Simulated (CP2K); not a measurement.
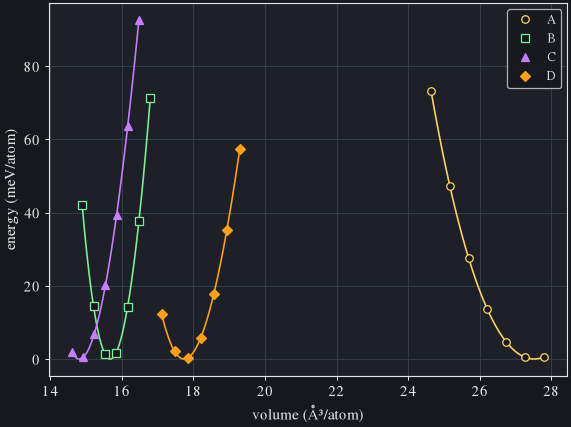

The picture above shows the energy against volume, with one curve for each element, for Au, Pd, Sb and W (all in space group Im-3m (No. 229)). The labels are replaced by letters.

Calculation (CP2K 2026.2): DFT in Gaussian orbitals with a plane-wave density, no spin polarisation; energies at scaled volumes of the given cell, shape and fractions fixed, counted from the fit's minimum, third-order Birch-Murnaghan fit. Level: PBEsol.

occupations Fermi–Dirac; potentials GTH PBE with UZH TZVP basis.

> Which letter stands for which compound?

A: Sb; B: W; C: Pd; D: Au.

Limits of the calculation: spin-orbit coupling left out, heavy elements (Au).

Cost: 4 timed runs behind this (PBEsol equation of state) needed 1.8 to 14 min of wall time each, on one thread of various AMD EPYC, Arm Neoverse and Intel Xeon processors. The hosts were shared with other jobs, which can slow a run.
